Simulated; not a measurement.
# NiAgO₂: which moments are parallel?

NiAgO₂ in the hexagonal space group P6₃/mmc. Collinear spins, PBE+U. Arrows show the moments; their direction in space is only a way to draw them. Other atoms are drawn small. Thin lines mark a cell that repeats in the calculation.

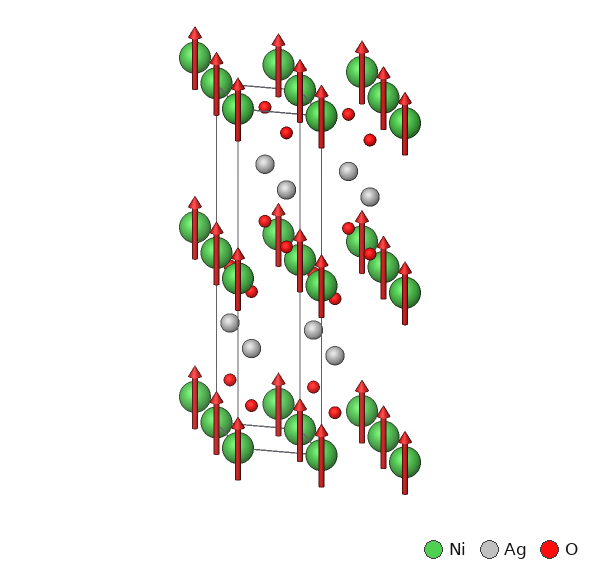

The Ni atoms carry 1.41 μB each, as the program attributes them to the atoms. Weaker moments, up to 0.17 μB on O and 0.11 μB on Ag, have no arrow. All Ni moments point the same way: the order is ferromagnetic. Whether this order is the lowest in energy takes runs of other orders to tell.

Run time: 27 s on 4 threads of Arm Neoverse V1, shared host (SCF, PBE+U, spin-polarised, NiAgO2, 8 atoms, k-mesh 10×10×2, cutoff 420 eV).
